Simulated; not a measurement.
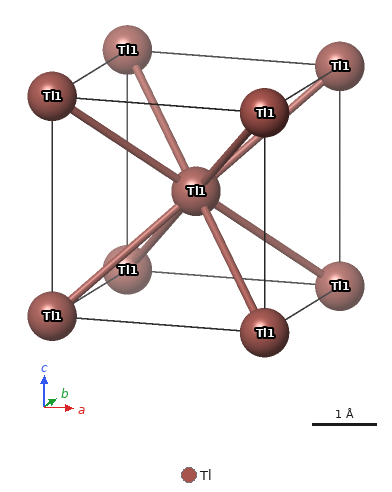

Fig. 1: The structure (ball-and-stick view of the cell 2 times as large as that of the calculation, set on its symmetry axes, seen slightly off an axis; atoms are numbered from 1 in the order of the input). An atom can appear more than once, as a periodic image. Near neighbours in the periodic cell (some may lie outside the picture): Tl has 8 Tl at 3.09 Å.

## Tl: a changed input and its effect

System: Tl (1 atom in the cell).
Method of run A: DFT r2SCAN, scalar-relativistic, plane waves, PAW, no spin polarisation.

The structure derives from an entry of the Crystallography Open Database. Text and figures count atoms from 1; the logs count them from 0 in places.

**Input, run A**
```yaml
crystal:
  lattice:
    - [-1.78572, 1.78572, 1.78572]
    - [1.78572, -1.78572, 1.78572]
    - [1.78572, 1.78572, -1.78572]
  atoms:
    - { symbol: Tl, position: [0.0, 0.0, 0.0] }
basis:
  ecutwfc: 500
kpoints:
  mp_grid: { grid: [18, 18, 18] }
hamiltonian:
  xc: r2scan
scf:
  occupations: { method: gaussian, width: 0.15 }
output:
  forces: true
  stress: true
  eigenvalues: true
```

Launched with:
```bash
dft run input.yaml --threads 1 --pin off --max-ram 2560MiB --backend cpu --events-out ev --progress --plain --runs-dir out
```

Hardware: 1 thread of Arm Neoverse V1, 24 GiB of memory available, shared host.

**Output, shortened to warnings, some set-up lines, iterations and results (run A)**
```
Basis set: ecut = 500 eV, 603 PW (Γ), exchange–correlation on 96×96×96 points (64 copies of the dense FFT grid, shifted against one another)
Symmetry: 48 space group operations
k-points: 195 of 5832
Initial density: superposition of atomic densities (neutral atoms: chi_scale 0, normalization atom), corrected by the library's trained network
[...]
SCF iter   1: F=—  HF=-11458.261129 eV  |F-HF|=—  |Δ(HF+E_count)|=         —  Δρ=1.02e-2  dr2=1.95e-2  dr2_τ=9.47e-3  ethr=1.77e-3  ⟨swp⟩=5.5  Hψ=14144  notcnv=0
SCF iter   2: F=—  HF=-11458.269311 eV  |F-HF|=—  |Δ(HF+E_count)|=   8.18e-3  Δρ=1.03e-3  dr2=9.05e-5  dr2_τ=6.77e-4  ethr=1.50e-4  ⟨swp⟩=2.1  Hψ=5587  notcnv=0  defer=85
SCF iter   3: F=—  HF=-11458.269859 eV  |F-HF|=—  |Δ(HF+E_count)|=   5.47e-4  Δρ=5.21e-4  dr2=2.62e-5  dr2_τ=3.83e-6  ethr=6.96e-7  ⟨swp⟩=2.0  Hψ=3325  notcnv=0  defer=86
SCF iter   4: F=—  HF=-11458.269986 eV  |F-HF|=—  |Δ(HF+E_count)|=   1.28e-4  Δρ=1.05e-4  dr2=2.58e-6  dr2_τ=1.14e-7  ethr=2.01e-7  ⟨swp⟩=2.0  Hψ=3332  notcnv=0  defer=86
SCF iter   5: F=-11458.269986 eV  HF=-11458.269986 eV  |F-HF|=5.11e-8  |Δ(HF+E_count)|=   4.25e-7  Δρ=1.54e-5  dr2=3.88e-8  dr2_τ=1.16e-9  ethr=1.98e-8  ⟨swp⟩=2.0  Hψ=3187  …
SCF iter   6: F=-11458.269986 eV  HF=-11458.269986 eV  |F-HF|=2.88e-9  |Δ(HF+E_count)|=   7.71e-8  Δρ=5.65e-6  dr2=6.04e-9  dr2_τ=4.78e-10  ethr=2.98e-10  ⟨swp⟩=4.5  Hψ=9186  …
SCF 1 converged in 6 iterations: F = -11458.269986 eV  dr2 = 6.04e-9
SCF converged after 6 iterations
Free energy (F): -11458.269986 eV
Harris-Foulkes:  -11458.269986 eV  (|F-HF|=2.88e-9)
Internal energy: -11458.266767 eV  (E = F + TS)
E sigma→0 (E₀):  -11458.268377 eV
Entropy (-TS):   -0.003219 eV (-3.219 meV/atom)
Fermi energy:    14.138033 eV
--- Per-component energies (eV) ---
  E_band       = 44.026585
  E_kinetic    = 337.916866
  E_local      = -740.537239  (includes V_loc(G=0)·N_el)
  E_nonlocal   = 317.462467
  E_hartree    = 278.049018
  E_xc         = -220.356982
  E_vxc        = -159.047923  (∫ρ·V_xc dr)
  E_paw        = -10191.973777  (= ΣΔE_a)
  E_vpaw       = -279.880649  (= ΣTr[D̂ρ^β])
  E_aug_tail   = 0.000019  (compensation charges beyond the density's cutoff)
  E_vtau       = 12.017207  (kinetic-family band-sum trace: ∫τ·v_τ [+ j·A + Jᵃ·Aᵃ] dr)
  E_ewald      = -1239.866900
  E_core_change = 1.039761  (= ΣΔE_core)
  E_smearing   = -0.003219  (= −TS)
  E_closure    = -0.000000  (closes the sum)
  Σ components = -11458.269986   (vs F -11458.269986, Δ=0.00e0)
--- Forces (eV/Å), atoms counted from 1 ---
  atom   1  Tl    -0.00000000     0.00000000     0.00000000
  max |Σ_I F_I| component: 5.55e-32 eV/Å
--- Stress (GPa, compression-positive) ---
       18.714176      -0.000000       0.000000
       -0.000000      18.714176       0.000000
        0.000000      -0.000000      18.714176
  P = ⅓ Tr σ = 18.7142 GPa (187.142 kbar)
```

The input of run B differs as follows (lines with − go, lines with + come):
```diff
-    - [-1.78572, 1.78572, 1.78572]
-    - [1.78572, -1.78572, 1.78572]
-    - [1.78572, 1.78572, -1.78572]
+    - [-1.941, 1.941, 2.01864]
+    - [1.941, -1.941, 2.01864]
+    - [1.941, 1.941, -2.01864]
```

What does this change do to the results?

With the same functional and potentials, run B lies 314.0 meV per atom lower. The pressure goes from 18.71 to −0.39 GPa. The volume per atom goes from 22.78 to 30.42 Å³. The number of SCF iterations is the same. The irreducible k-points go from 195 to 480. The plane waves at Γ go from 603 to 775. On the same kind of shared host run B took about 3.5 times as long.

**Output, shortened to warnings, some set-up lines, iterations and results (run B)**
```
Basis set: ecut = 500 eV, 775 PW (Γ), exchange–correlation on 100×100×100 points (64 copies of the dense FFT grid, shifted against one another)
Symmetry: 16 space group operations
k-points: 480 of 5832
Initial density: superposition of atomic densities (neutral atoms: chi_scale 0, normalization atom), corrected by the library's trained network
[...]
SCF iter   1: F=—  HF=-11458.589125 eV  |F-HF|=—  |Δ(HF+E_count)|=         —  Δρ=7.65e-3  dr2=1.54e-2  dr2_τ=5.67e-3  ethr=1.77e-3  ⟨swp⟩=5.4  Hψ=34344  notcnv=0
SCF iter   2: F=—  HF=-11458.584648 eV  |F-HF|=—  |Δ(HF+E_count)|=   4.48e-3  Δρ=3.26e-3  dr2=3.06e-3  dr2_τ=2.23e-4  ethr=1.19e-4  ⟨swp⟩=2.3  Hψ=12113  notcnv=0
SCF iter   3: F=—  HF=-11458.583859 eV  |F-HF|=—  |Δ(HF+E_count)|=   7.89e-4  Δρ=4.61e-4  dr2=7.81e-5  dr2_τ=3.32e-6  ethr=2.35e-5  ⟨swp⟩=2.1  Hψ=7933  notcnv=0
SCF iter   4: F=—  HF=-11458.583962 eV  |F-HF|=—  |Δ(HF+E_count)|=   1.03e-4  Δρ=1.86e-4  dr2=1.18e-5  dr2_τ=1.29e-7  ethr=6.00e-7  ⟨swp⟩=2.2  Hψ=8010  notcnv=0
SCF iter   5: F=—  HF=-11458.583975 eV  |F-HF|=—  |Δ(HF+E_count)|=   1.33e-5  Δρ=3.86e-5  dr2=5.72e-7  dr2_τ=3.23e-8  ethr=9.06e-8  ⟨swp⟩=3.0  Hψ=8235  notcnv=0
SCF iter   6: F=-11458.583976 eV  HF=-11458.583976 eV  |F-HF|=3.58e-8  |Δ(HF+E_count)|=   7.85e-7  Δρ=8.17e-6  dr2=1.46e-8  dr2_τ=5.05e-10  ethr=7.69e-10  ⟨swp⟩=7.0  Hψ=26050 …
SCF 1 converged in 6 iterations: F = -11458.583976 eV  dr2 = 1.46e-8
SCF converged after 6 iterations
Free energy (F): -11458.583976 eV
Harris-Foulkes:  -11458.583976 eV  (|F-HF|=3.58e-8)
Internal energy: -11458.579131 eV  (E = F + TS)
E sigma→0 (E₀):  -11458.581553 eV
Entropy (-TS):   -0.004844 eV (-4.844 meV/atom)
Fermi energy:    9.569941 eV
--- Per-component energies (eV) ---
  E_band       = -9.377161
  E_kinetic    = 334.082648
  E_local      = -913.173012  (includes V_loc(G=0)·N_el)
  E_nonlocal   = 317.289058
  E_hartree    = 338.123355
  E_xc         = -218.451147
  E_vxc        = -156.500393  (∫ρ·V_xc dr)
  E_paw        = -10191.653270  (= ΣΔE_a)
  E_vpaw       = -279.394650  (= ΣTr[D̂ρ^β])
  E_aug_tail   = 0.000017  (compensation charges beyond the density's cutoff)
  E_vtau       = 12.073112  (kinetic-family band-sum trace: ∫τ·v_τ [+ j·A + Jᵃ·Aᵃ] dr)
  E_ewald      = -1125.836542
  E_core_change = 1.039761  (= ΣΔE_core)
  E_smearing   = -0.004844  (= −TS)
  E_closure    = -0.000000  (closes the sum)
  Σ components = -11458.583976   (vs F -11458.583976, Δ=0.00e0)
--- Forces (eV/Å), atoms counted from 1 ---
  atom   1  Tl     0.00000000     0.00000000     0.00000000
  max |Σ_I F_I| component: 4.93e-32 eV/Å
--- Stress (GPa, compression-positive) ---
       -0.240702       0.000000       0.000000
        0.000000      -0.240702      -0.000000
       -0.000000      -0.000000      -0.680673
  P = ⅓ Tr σ = -0.3874 GPa (-3.874 kbar)
```

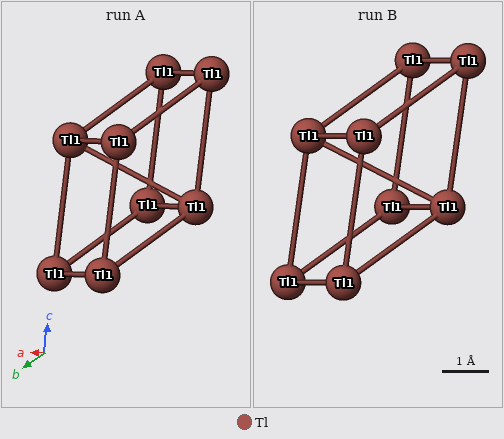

Fig. 2: The two input geometries at one scale (ball-and-stick view of the cell of the calculation, seen at an oblique angle). The atoms keep their places relative to the cell (all moves are under 0.005 Å). The drawn cell changes as follows: a = b = c 3.093 → 3.407 Å (+10.2 %), α 109.5° → 110.5°, β 109.5° → 110.5°, γ 109.5° → 107.3°; the volume changes by +33.6 %. Among the contacts that change: Tl1–Tl1 3.093 → 3.407 Å.

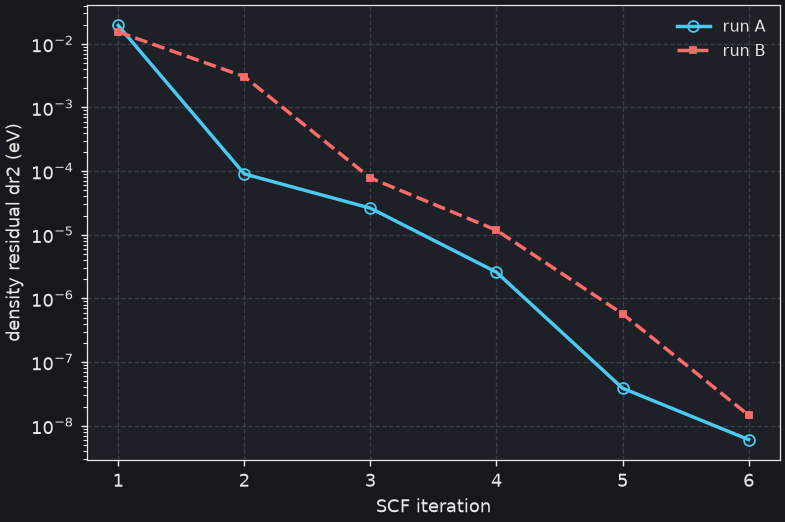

Fig. 3: Convergence of the two runs: density residual dr2 against the SCF iteration. Run A takes 6 iterations in all, and run B takes 6.

**The two runs side by side**

```csv
quantity,run A,run B
outcome,converged,converged
free energy per atom (eV),−11458.2700,−11458.5840
"energy per atom, smearing taken to zero (eV)",−11458.2684,−11458.5816
gap on the mesh (eV),0.00,0.00
pressure (GPa),18.71,−0.39
volume per atom (Å³),22.78,30.42
largest force (eV/Å),0.000,0.000
SCF iterations,6,6
irreducible k-points,195,480
plane waves at Γ,603,775
wall time (shared host),5.7 s,20 s
```

For both runs: Spin–orbit coupling is left out, which matters for Tl. For run A: The cell is under a pressure of 18.7 GPa at this level, so it is not at its equilibrium volume.
